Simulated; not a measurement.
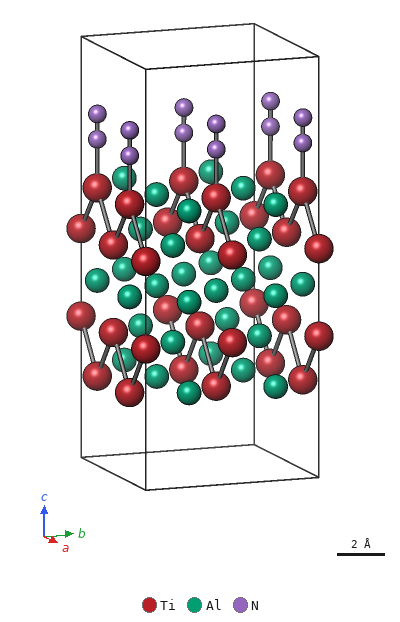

Figure 1. The input geometry (ball-and-stick view of the 2 × 2 repeat of the cell, with the vacuum cut short, seen slightly off an axis). An atom can appear more than once, as a periodic image.

## Single-point calculation of Ti$_{2}$Al$_{3}$N (part 1 of 2)

- system: Ti$_{2}$Al$_{3}$N (slab, 12 atoms in the cell)
- method: DFT, PBE, plane waves, PAW, no spin polarisation

The structure derives from an entry of the Crystallography Open Database. Figures and captions count atoms from 1; the log counts them from 0 in places.

## What the program printed
```
Engine: dft, x86_64-unknown-linux-gnu
Pseudopotentials: kind: paw
Pseudopotential: Ti, paw, valence charge 12, recommended cutoff 420 eV (normal), Ti.paw
Pseudopotential: Al, paw, valence charge 3, recommended cutoff 420 eV (normal), Al.paw
Pseudopotential: N, paw, valence charge 5, recommended cutoff 420 eV (normal), N.paw
Functional definition: PBE
  parameter kappa = 0.804
  parameter beta = 0.06672455060314922
  exchange = pbe_x(kappa = kappa, mu = beta*pi^2/3)
  correlation = pbe_c(beta = beta)
Crystal: 12 atoms, lattice volume = 448.605 Å³
Basis set: ecut = 420 eV, 8815 PW (Γ), exchange–correlation on 54×54×384 points (8 copies of the dense FFT grid, shifted against one another)
Bands: 50, of which v1, the nominal top of the filled ones, is band 38 counted from 1 (37 counted from 0)
Symmetry: 1 space group operations
Space group: P1 (ITA 1), of the structure as read, at distance tolerance 7.7e-5 Å
k-points: 25 of 49 (time reversal used)
Non-local potential: Ti, projectors of the file, l = 0: 3, l = 1: 2, l = 2: 3, l = 3: 1
Non-local potential: Al, projectors of the file, l = 0: 2, l = 1: 2, l = 2: 1
Non-local potential: N, projectors of the file, l = 0: 2, l = 1: 2, l = 2: 1
PAW form: soft (Blöchl's): semilocal exchange-correlation on the pseudo side does not see the compensation charge
PAW one-centre angular grid: Ti, 590 points (default); XC on 64 Gauss nodes
PAW one-centre angular grid: Al, 110 points (default); XC on 64 Gauss nodes
PAW one-centre angular grid: N, 110 points (default); XC on 64 Gauss nodes
Initial density: superposition of atomic densities (neutral atoms: chi_scale 0, normalization atom), corrected by the library's trained network
Initial wavefunctions: pseudopotential atomic-orbital guess
Functional: x = pbe(κ = 0.804, μ = 0.2195149727645171), c = pbe(β = 0.06672455060314922)
SCF iter   1: F=—  HF=-13993.500028 eV  |F-HF|=—  |Δ(HF+E_count)|=         —  Δρ=8.38e-3  dr2=1.45e0  ethr=1.77e-3  p=-0.213 e·Å  D=-8.58e-2 V/Å  ΔV_dip=2.44 eV  dr2_dipole=5.22e-1  V_vac-E_F(+/−)=6.22/3.78 eV  ⟨swp⟩=9.2  Hψ=6350  notcnv=0
efield: sawtooth ramp at fractional position 0.9818 (placed from the atoms, in the widest stretch of the axis that holds none; the zero of the levels goes with the place), width 0.0400; the density the first Hamiltonian is built on has a dipole p = -0.213 e·Å; the dipole correction subtracts the counter field D = -8.58e-2 V/Å, which shifts the + side's vacuum level by +2.44 eV against the − side's; the planar-averaged density in the ramp window peaks in size at 5.4e-6 e/Å³
SCF iter   2: F=—  HF=-13993.411878 eV  |F-HF|=—  |Δ(HF+E_count)|=   8.81e-2  Δρ=8.34e-3  dr2=2.60e0  ethr=1.77e-3  p=-0.213 e·Å  D=-8.58e-2 V/Å  ΔV_dip=2.44 eV  dr2_dipole=1.13e0  V_vac-E_F(+/−)=6.10/3.66 eV  ⟨swp⟩=2.8  Hψ=2082  notcnv=0  defer=76  κ⁻¹=1.0e0(r=1)
SCF iter   3: F=—  HF=-13993.379817 eV  |F-HF|=—  |Δ(HF+E_count)|=   3.21e-2  Δρ=5.57e-3  dr2=1.51e0  ethr=1.77e-3  p=-0.213 e·Å  D=-8.58e-2 V/Å  ΔV_dip=2.44 eV  dr2_dipole=7.90e-1  V_vac-E_F(+/−)=6.11/3.67 eV  ⟨swp⟩=2.0  Hψ=1338  notcnv=0  defer=76  κ⁻¹=1.4e-2(r=2)
SCF iter   4: F=—  HF=-13993.330150 eV  |F-HF|=—  |Δ(HF+E_count)|=   4.97e-2  Δρ=4.72e-3  dr2=7.23e-1  ethr=1.77e-3  p=-0.213 e·Å  D=-8.58e-2 V/Å  ΔV_dip=2.44 eV  dr2_dipole=3.17e-1  V_vac-E_F(+/−)=6.15/3.71 eV  ⟨swp⟩=2.2  Hψ=1438  notcnv=0  defer=76  κ⁻¹=1.0e-2(r=3)
SCF iter   5: F=—  HF=-13993.305832 eV  |F-HF|=—  |Δ(HF+E_count)|=   2.43e-2  Δρ=2.74e-3  dr2=2.87e-1  ethr=9.51e-4  p=-0.213 e·Å  D=-8.58e-2 V/Å  ΔV_dip=2.44 eV  dr2_dipole=2.04e-1  V_vac-E_F(+/−)=6.11/3.66 eV  ⟨swp⟩=2.0  Hψ=1611  notcnv=0  defer=102  κ⁻¹=3.4e-3(r=4)
SCF iter   6: F=—  HF=-13993.302332 eV  |F-HF|=—  |Δ(HF+E_count)|=   3.50e-3  Δρ=2.52e-3  dr2=1.86e-1  ethr=3.78e-4  p=-0.213 e·Å  D=-8.58e-2 V/Å  ΔV_dip=2.44 eV  dr2_dipole=8.98e-2  V_vac-E_F(+/−)=6.09/3.65 eV  ⟨swp⟩=1.1  Hψ=1149  notcnv=0  defer=102  κ⁻¹=8.9e-4(r=5)
SCF iter   7: F=—  HF=-13993.291797 eV  |F-HF|=—  |Δ(HF+E_count)|=   1.05e-2  Δρ=3.30e-3  dr2=4.27e-1  ethr=2.44e-4  p=-0.213 e·Å  D=-8.59e-2 V/Å  ΔV_dip=2.44 eV  dr2_dipole=2.73e-1  V_vac-E_F(+/−)=6.04/3.59 eV  ⟨swp⟩=2.0  Hψ=1844  notcnv=0  defer=102  κ⁻¹=3.5e-4(r=6)
SCF iter   8: F=—  HF=-13993.288221 eV  |F-HF|=—  |Δ(HF+E_count)|=   3.58e-3  Δρ=2.88e-3  dr2=3.17e-1  ethr=2.44e-4  p=-0.213 e·Å  D=-8.59e-2 V/Å  ΔV_dip=2.44 eV  dr2_dipole=2.11e-1  V_vac-E_F(+/−)=6.04/3.59 eV  ⟨swp⟩=1.0  Hψ=1147  notcnv=0  defer=102  κ⁻¹=1.0e-4(r=7)
SCF iter   9: F=—  HF=-13993.278080 eV  |F-HF|=—  |Δ(HF+E_count)|=   1.01e-2  Δρ=1.61e-3  dr2=4.22e-2  ethr=2.44e-4  p=-0.213 e·Å  D=-8.60e-2 V/Å  ΔV_dip=2.45 eV  dr2_dipole=6.95e-3  V_vac-E_F(+/−)=6.03/3.58 eV  ⟨swp⟩=2.0  Hψ=1442  notcnv=0  defer=102  κ⁻¹=4.2e-5(r=8)
SCF iter  10: F=—  HF=-13993.279000 eV  |F-HF|=—  |Δ(HF+E_count)|=   9.20e-4  Δρ=1.98e-3  dr2=1.37e-1  ethr=5.55e-5  p=-0.213 e·Å  D=-8.60e-2 V/Å  ΔV_dip=2.45 eV  dr2_dipole=1.31e-1  V_vac-E_F(+/−)=6.01/3.57 eV  ⟨swp⟩=2.0  Hψ=1964  notcnv=0  defer=100  κ⁻¹=1.9e-4(r=8)
SCF iter  11: F=—  HF=-13993.275075 eV  |F-HF|=—  |Δ(HF+E_count)|=   3.92e-3  Δρ=1.02e-3  dr2=4.47e-2  ethr=5.55e-5  p=-0.213 e·Å  D=-8.60e-2 V/Å  ΔV_dip=2.45 eV  dr2_dipole=5.85e-2  V_vac-E_F(+/−)=6.00/3.55 eV  ⟨swp⟩=1.2  Hψ=1152  notcnv=0  defer=100  κ⁻¹=2.7e-4(r=8)
SCF iter  12: F=—  HF=-13993.274503 eV  |F-HF|=—  |Δ(HF+E_count)|=   5.72e-4  Δρ=6.06e-4  dr2=1.41e-2  ethr=5.55e-5  p=-0.213 e·Å  D=-8.57e-2 V/Å  ΔV_dip=2.44 eV  dr2_dipole=1.93e-2  V_vac-E_F(+/−)=5.98/3.54 eV  ⟨swp⟩=1.2  Hψ=1153  notcnv=0  defer=100  κ⁻¹=3.6e-4(r=8)
SCF iter  13: F=—  HF=-13993.273047 eV  |F-HF|=—  |Δ(HF+E_count)|=   1.46e-3  Δρ=5.51e-4  dr2=1.21e-2  ethr=1.85e-5  p=-0.211 e·Å  D=-8.49e-2 V/Å  ΔV_dip=2.42 eV  dr2_dipole=4.22e-3  V_vac-E_F(+/−)=5.96/3.54 eV  ⟨swp⟩=2.1  Hψ=1345  notcnv=0  defer=100  κ⁻¹=2.5e-4(r=8)
SCF iter  14: F=—  HF=-13993.270427 eV  |F-HF|=—  |Δ(HF+E_count)|=   2.62e-3  Δρ=4.59e-4  dr2=6.93e-3  ethr=1.60e-5  p=-0.207 e·Å  D=-8.34e-2 V/Å  ΔV_dip=2.37 eV  dr2_dipole=7.95e-3  V_vac-E_F(+/−)=5.92/3.55 eV  ⟨swp⟩=1.9  Hψ=1425  notcnv=0  defer=100  κ⁻¹=1.9e-4(r=8)
SCF iter  15: F=—  HF=-13993.270787 eV  |F-HF|=—  |Δ(HF+E_count)|=   3.61e-4  Δρ=2.87e-4  dr2=8.04e-3  ethr=9.11e-6  p=-0.203 e·Å  D=-8.20e-2 V/Å  ΔV_dip=2.33 eV  dr2_dipole=2.20e-3  V_vac-E_F(+/−)=5.89/3.56 eV  ⟨swp⟩=1.4  Hψ=1161  notcnv=0  defer=100  κ⁻¹=2.4e-4(r=8)
SCF iter  16: F=—  HF=-13993.273695 eV  |F-HF|=—  |Δ(HF+E_count)|=   2.91e-3  Δρ=2.62e-4  dr2=9.40e-3  ethr=9.11e-6  p=-0.198 e·Å  D=-7.97e-2 V/Å  ΔV_dip=2.27 eV  dr2_dipole=1.10e-3  V_vac-E_F(+/−)=5.86/3.60 eV  ⟨swp⟩=2.2  Hψ=1349  notcnv=0  defer=96  κ⁻¹=9.3e-5(r=8)
SCF iter  17: F=—  HF=-13993.275078 eV  |F-HF|=—  |Δ(HF+E_count)|=   1.38e-3  Δρ=2.24e-4  dr2=6.93e-3  ethr=9.11e-6  p=-0.195 e·Å  D=-7.86e-2 V/Å  ΔV_dip=2.24 eV  dr2_dipole=2.28e-3  V_vac-E_F(+/−)=5.85/3.62 eV  ⟨swp⟩=1.8  Hψ=1209  notcnv=0  defer=96  κ⁻¹=1.1e-4(r=8)
SCF iter  18: F=—  HF=-13993.274257 eV  |F-HF|=—  |Δ(HF+E_count)|=   8.21e-4  Δρ=4.46e-4  dr2=1.27e-2  ethr=9.11e-6  p=-0.178 e·Å  D=-7.16e-2 V/Å  ΔV_dip=2.04 eV  dr2_dipole=2.84e-4  V_vac-E_F(+/−)=5.74/3.70 eV  ⟨swp⟩=1.8  Hψ=1401  notcnv=0  defer=95  κ⁻¹=3.8e-4(r=8)
SCF iter  19: F=—  HF=-13993.274036 eV  |F-HF|=—  |Δ(HF+E_count)|=   2.21e-4  Δρ=4.16e-4  dr2=1.27e-2  ethr=9.11e-6  p=-0.169 e·Å  D=-6.80e-2 V/Å  ΔV_dip=1.94 eV  dr2_dipole=1.34e-5  V_vac-E_F(+/−)=5.68/3.75 eV  ⟨swp⟩=1.1  Hψ=1208  notcnv=0  defer=96  κ⁻¹=4.2e-4(r=8)
SCF iter  20: F=—  HF=-13993.273797 eV  |F-HF|=—  |Δ(HF+E_count)|=   2.38e-4  Δρ=3.18e-4  dr2=7.87e-3  ethr=9.11e-6  p=-0.170 e·Å  D=-6.84e-2 V/Å  ΔV_dip=1.95 eV  dr2_dipole=7.78e-4  V_vac-E_F(+/−)=5.69/3.75 eV  ⟨swp⟩=1.0  Hψ=1152  notcnv=0  defer=96  κ⁻¹=1.4e-3(r=8)
SCF iter  21: F=—  HF=-13993.272859 eV  |F-HF|=—  |Δ(HF+E_count)|=   9.38e-4  Δρ=5.80e-4  dr2=2.20e-2  ethr=9.11e-6  p=-0.150 e·Å  D=-6.06e-2 V/Å  ΔV_dip=1.72 eV  dr2_dipole=1.73e-3  V_vac-E_F(+/−)=5.56/3.84 eV  ⟨swp⟩=1.2  Hψ=1200  notcnv=0  defer=96  κ⁻¹=1.6e-3(r=8)
SCF iter  22: F=—  HF=-13993.272112 eV  |F-HF|=—  |Δ(HF+E_count)|=   7.46e-4  Δρ=3.59e-4  dr2=9.45e-3  ethr=9.11e-6  p=-0.149 e·Å  D=-6.00e-2 V/Å  ΔV_dip=1.71 eV  dr2_dipole=3.38e-5  V_vac-E_F(+/−)=5.56/3.85 eV  ⟨swp⟩=1.2  Hψ=1252  notcnv=0  defer=88  κ⁻¹=1.3e-3(r=8)
SCF iter  23: F=—  HF=-13993.270915 eV  |F-HF|=—  |Δ(HF+E_count)|=   1.20e-3  Δρ=3.71e-4  dr2=3.48e-3  ethr=9.11e-6  p=-0.135 e·Å  D=-5.43e-2 V/Å  ΔV_dip=1.55 eV  dr2_dipole=1.84e-3  V_vac-E_F(+/−)=5.47/3.92 eV  ⟨swp⟩=1.1  Hψ=1167  notcnv=0  defer=88  κ⁻¹=9.4e-4(r=8)
SCF iter  24: F=—  HF=-13993.272236 eV  |F-HF|=—  |Δ(HF+E_count)|=   1.32e-3  Δρ=2.63e-4  dr2=2.63e-3  ethr=4.58e-6  p=-0.109 e·Å  D=-4.39e-2 V/Å  ΔV_dip=1.25 eV  dr2_dipole=6.78e-5  V_vac-E_F(+/−)=5.28/4.03 eV  ⟨swp⟩=2.0  Hψ=1687  notcnv=0  defer=88  κ⁻¹=6.9e-4(r=8)
SCF iter  25: F=—  HF=-13993.272278 eV  |F-HF|=—  |Δ(HF+E_count)|=   4.19e-5  Δρ=1.69e-4  dr2=1.70e-3  ethr=3.46e-6  p=-0.108 e·Å  D=-4.38e-2 V/Å  ΔV_dip=1.25 eV  dr2_dipole=1.54e-4  V_vac-E_F(+/−)=5.28/4.03 eV  ⟨swp⟩=1.0  Hψ=1160  notcnv=0  defer=88  κ⁻¹=8.6e-4(r=8)
SCF iter  26: F=—  HF=-13993.272569 eV  |F-HF|=—  |Δ(HF+E_count)|=   2.91e-4  Δρ=1.51e-4  dr2=1.68e-3  ethr=2.24e-6  p=-0.108 e·Å  D=-4.37e-2 V/Å  ΔV_dip=1.24 eV  dr2_dipole=7.38e-5  V_vac-E_F(+/−)=5.27/4.03 eV  ⟨swp⟩=1.0  Hψ=1159  notcnv=0  defer=88  κ⁻¹=5.7e-4(r=8)
SCF iter  27: F=—  HF=-13993.273035 eV  |F-HF|=—  |Δ(HF+E_count)|=   4.66e-4  Δρ=1.37e-4  dr2=1.75e-3  ethr=2.21e-6  p=-0.103 e·Å  D=-4.14e-2 V/Å  ΔV_dip=1.18 eV  dr2_dipole=2.09e-4  V_vac-E_F(+/−)=5.23/4.05 eV  ⟨swp⟩=1.7  Hψ=1216  notcnv=0  defer=88  κ⁻¹=7.6e-4(r=8)
SCF iter  28: F=—  HF=-13993.272734 eV  |F-HF|=—  |Δ(HF+E_count)|=   3.00e-4  Δρ=1.33e-4  dr2=1.17e-3  ethr=2.21e-6  p=-0.106 e·Å  D=-4.28e-2 V/Å  ΔV_dip=1.22 eV  dr2_dipole=1.50e-4  V_vac-E_F(+/−)=5.24/4.02 eV  ⟨swp⟩=1.1  Hψ=1162  notcnv=0  defer=88  κ⁻¹=4.1e-4(r=8)
SCF iter  29: F=—  HF=-13993.272165 eV  |F-HF|=—  |Δ(HF+E_count)|=   5.70e-4  Δρ=1.22e-4  dr2=9.12e-4  ethr=1.54e-6  p=-0.097 e·Å  D=-3.92e-2 V/Å  ΔV_dip=1.11 eV  dr2_dipole=6.20e-6  V_vac-E_F(+/−)=5.15/4.04 eV  ⟨swp⟩=2.0  Hψ=1337  notcnv=0  defer=88  κ⁻¹=6.9e-4(r=8)
SCF iter  30: F=—  HF=-13993.272036 eV  |F-HF|=—  |Δ(HF+E_count)|=   1.29e-4  Δρ=1.03e-4  dr2=7.83e-4  ethr=1.20e-6  p=-0.097 e·Å  D=-3.92e-2 V/Å  ΔV_dip=1.11 eV  dr2_dipole=1.50e-4  V_vac-E_F(+/−)=5.13/4.02 eV  ⟨swp⟩=1.0  Hψ=1174  notcnv=0  defer=88  κ⁻¹=3.3e-4(r=8)
SCF iter  31: F=—  HF=-13993.272416 eV  |F-HF|=—  |Δ(HF+E_count)|=   3.80e-4  Δρ=9.40e-5  dr2=7.20e-4  ethr=1.03e-6  p=-0.096 e·Å  D=-3.88e-2 V/Å  ΔV_dip=1.10 eV  dr2_dipole=2.91e-5  V_vac-E_F(+/−)=5.12/4.02 eV  ⟨swp⟩=2.0  Hψ=1187  notcnv=0  defer=88  κ⁻¹=9.5e-4(r=8)
SCF iter  32: F=—  HF=-13993.272220 eV  |F-HF|=—  |Δ(HF+E_count)|=   1.96e-4  Δρ=8.00e-5  dr2=4.75e-4  ethr=9.47e-7  p=-0.098 e·Å  D=-3.95e-2 V/Å  ΔV_dip=1.12 eV  dr2_dipole=6.51e-7  V_vac-E_F(+/−)=5.11/3.99 eV  ⟨swp⟩=1.9  Hψ=1367  notcnv=0  defer=88  κ⁻¹=1.3e-3(r=8)
SCF iter  33: F=—  HF=-13993.272281 eV  |F-HF|=—  |Δ(HF+E_count)|=   6.13e-5  Δρ=6.44e-5  dr2=3.64e-4  ethr=6.25e-7  p=-0.100 e·Å  D=-4.03e-2 V/Å  ΔV_dip=1.15 eV  dr2_dipole=3.60e-6  V_vac-E_F(+/−)=5.11/3.97 eV  ⟨swp⟩=1.8  Hψ=1245  notcnv=0  defer=88  κ⁻¹=3.4e-3(r=8)
SCF iter  34: F=—  HF=-13993.272318 eV  |F-HF|=—  |Δ(HF+E_count)|=   3.70e-5  Δρ=9.25e-5  dr2=6.48e-4  ethr=4.78e-7  p=-0.100 e·Å  D=-4.02e-2 V/Å  ΔV_dip=1.14 eV  dr2_dipole=1.84e-4  V_vac-E_F(+/−)=5.09/3.95 eV  ⟨swp⟩=1.9  Hψ=1251  notcnv=0  defer=88  κ⁻¹=3.6e-3(r=8)
SCF iter  35: F=—  HF=-13993.272180 eV  |F-HF|=—  |Δ(HF+E_count)|=   1.38e-4  Δρ=6.77e-5  dr2=3.35e-4  ethr=4.78e-7  p=-0.099 e·Å  D=-4.01e-2 V/Å  ΔV_dip=1.14 eV  dr2_dipole=2.52e-5  V_vac-E_F(+/−)=5.08/3.94 eV  ⟨swp⟩=1.6  Hψ=1209  notcnv=0  defer=88  κ⁻¹=3.1e-3(r=8)
SCF iter  36: F=—  HF=-13993.272238 eV  |F-HF|=—  |Δ(HF+E_count)|=   5.75e-5  Δρ=7.15e-5  dr2=2.24e-4  ethr=4.41e-7  p=-0.102 e·Å  D=-4.12e-2 V/Å  ΔV_dip=1.17 eV  dr2_dipole=6.36e-8  V_vac-E_F(+/−)=5.07/3.90 eV  ⟨swp⟩=2.0  Hψ=1624  notcnv=0  defer=88  κ⁻¹=1.5e-3(r=8)
SCF iter  37: F=—  HF=-13993.272307 eV  |F-HF|=—  |Δ(HF+E_count)|=   6.90e-5  Δρ=8.91e-5  dr2=3.89e-4  ethr=2.94e-7  p=-0.102 e·Å  D=-4.12e-2 V/Å  ΔV_dip=1.17 eV  dr2_dipole=1.68e-4  V_vac-E_F(+/−)=5.05/3.88 eV  ⟨swp⟩=1.9  Hψ=1334  notcnv=0  defer=88  κ⁻¹=2.0e-3(r=8)
SCF iter  38: F=—  HF=-13993.272473 eV  |F-HF|=—  |Δ(HF+E_count)|=   1.66e-4  Δρ=5.32e-5  dr2=1.36e-4  ethr=2.94e-7  p=-0.103 e·Å  D=-4.14e-2 V/Å  ΔV_dip=1.18 eV  dr2_dipole=2.36e-5  V_vac-E_F(+/−)=5.05/3.88 eV  ⟨swp⟩=1.7  Hψ=1327  notcnv=0  defer=88  κ⁻¹=7.7e-4(r=8)
SCF iter  39: F=—  HF=-13993.272954 eV  |F-HF|=—  |Δ(HF+E_count)|=   4.81e-4  Δρ=4.72e-5  dr2=5.77e-5  ethr=1.80e-7  p=-0.104 e·Å  D=-4.19e-2 V/Å  ΔV_dip=1.19 eV  dr2_dipole=4.93e-6  V_vac-E_F(+/−)=5.04/3.85 eV  ⟨swp⟩=2.3  Hψ=1596  notcnv=0  defer=88  κ⁻¹=2.1e-3(r=8)
SCF iter  40: F=—  HF=-13993.273116 eV  |F-HF|=—  |Δ(HF+E_count)|=   1.62e-4  Δρ=4.10e-5  dr2=8.52e-5  ethr=7.60e-8  p=-0.103 e·Å  D=-4.17e-2 V/Å  ΔV_dip=1.19 eV  dr2_dipole=9.66e-6  V_vac-E_F(+/−)=5.03/3.84 eV  ⟨swp⟩=2.2  Hψ=1604  notcnv=0  defer=88  κ⁻¹=1.1e-3(r=8)
SCF iter  41: F=—  HF=-13993.273243 eV  |F-HF|=—  |Δ(HF+E_count)|=   1.28e-4  Δρ=2.38e-5  dr2=2.73e-5  ethr=7.60e-8  p=-0.102 e·Å  D=-4.13e-2 V/Å  ΔV_dip=1.17 eV  dr2_dipole=5.25e-7  V_vac-E_F(+/−)=5.01/3.83 eV  ⟨swp⟩=2.0  Hψ=1651  notcnv=0  defer=88  κ⁻¹=1.9e-3(r=8)
SCF iter  42: F=—  HF=-13993.273357 eV  |F-HF|=—  |Δ(HF+E_count)|=   1.13e-4  Δρ=2.08e-5  dr2=1.73e-5  ethr=3.59e-8  p=-0.101 e·Å  D=-4.09e-2 V/Å  ΔV_dip=1.16 eV  dr2_dipole=9.30e-7  V_vac-E_F(+/−)=5.00/3.83 eV  ⟨swp⟩=2.1  Hψ=1465  notcnv=0  defer=88  κ⁻¹=7.2e-4(r=8)
SCF iter  43: F=—  HF=-13993.273469 eV  |F-HF|=—  |Δ(HF+E_count)|=   1.12e-4  Δρ=1.30e-5  dr2=4.38e-6  ethr=2.28e-8  p=-0.100 e·Å  D=-4.04e-2 V/Å  ΔV_dip=1.15 eV  dr2_dipole=5.96e-7  V_vac-E_F(+/−)=4.99/3.84 eV  ⟨swp⟩=2.2  Hψ=1677  notcnv=0  defer=88  κ⁻¹=5.0e-4(r=8)
SCF iter  44: F=—  HF=-13993.273738 eV  |F-HF|=—  |Δ(HF+E_count)|=   2.69e-4  Δρ=1.06e-5  dr2=2.43e-6  ethr=5.76e-9  p=-0.100 e·Å  D=-4.02e-2 V/Å  ΔV_dip=1.14 eV  dr2_dipole=7.50e-8  V_vac-E_F(+/−)=4.99/3.84 eV  ⟨swp⟩=2.3  Hψ=1694  notcnv=0  defer=88  κ⁻¹=3.0e-4(r=8)
SCF iter  45: F=—  HF=-13993.273757 eV  |F-HF|=—  |Δ(HF+E_count)|=   1.90e-5  Δρ=6.60e-6  dr2=1.03e-6  ethr=3.20e-9  p=-0.100 e·Å  D=-4.01e-2 V/Å  ΔV_dip=1.14 eV  dr2_dipole=4.51e-7  V_vac-E_F(+/−)=4.98/3.84 eV  ⟨swp⟩=2.2  Hψ=1640  notcnv=0  defer=88  κ⁻¹=3.6e-4(r=8)
SCF iter  46: F=—  HF=-13993.273785 eV  |F-HF|=—  |Δ(HF+E_count)|=   2.79e-5  Δρ=4.01e-6  dr2=7.54e-7  ethr=1.35e-9  p=-0.099 e·Å  D=-4.01e-2 V/Å  ΔV_dip=1.14 eV  dr2_dipole=1.16e-8  V_vac-E_F(+/−)=4.98/3.84 eV  ⟨swp⟩=3.0  Hψ=1796  notcnv=0  defer=88  κ⁻¹=3.0e-4(r=8)
SCF iter  47: F=—  HF=-13993.273790 eV  |F-HF|=—  |Δ(HF+E_count)|=   5.02e-6  Δρ=3.22e-6  dr2=2.69e-7  ethr=9.93e-10  p=-0.100 e·Å  D=-4.01e-2 V/Å  ΔV_dip=1.14 eV  dr2_dipole=6.05e-8  V_vac-E_F(+/−)=4.98/3.84 eV  ⟨swp⟩=2.0  Hψ=1625  notcnv=0  defer=88  κ⁻¹=3.5e-4(r=8)
SCF iter  48: F=—  HF=-13993.273800 eV  |F-HF|=—  |Δ(HF+E_count)|=   9.77e-6  Δρ=2.38e-6  dr2=2.05e-7  ethr=3.54e-10  p=-0.100 e·Å  D=-4.02e-2 V/Å  ΔV_dip=1.14 eV  dr2_dipole=4.06e-10  V_vac-E_F(+/−)=4.98/3.84 eV  ⟨swp⟩=2.6  Hψ=1752  notcnv=0  defer=88  κ⁻¹=3.8e-4(r=8)
SCF iter  49: F=—  HF=-13993.273801 eV  |F-HF|=—  |Δ(HF+E_count)|=   7.54e-7  Δρ=1.97e-6  dr2=1.06e-7  ethr=2.70e-10  p=-0.100 e·Å  D=-4.02e-2 V/Å  ΔV_dip=1.14 eV  dr2_dipole=7.37e-10  V_vac-E_F(+/−)=4.98/3.84 eV  ⟨swp⟩=2.8  Hψ=1783  notcnv=0  defer=88  κ⁻¹=4.2e-3(r=8)
```

Run time: the run behind this (12 atoms in its input) needed 93 s on 2 threads of Intel Xeon 6975P-C (Granite Rapids), with a peak memory of 0.89 GiB. The command was `dft run input.yaml --threads 2 --pin off --max-ram 5120MiB --backend cpu --events-out ev --progress --plain --runs-dir out`. The host was shared with other jobs. The program was a development build.
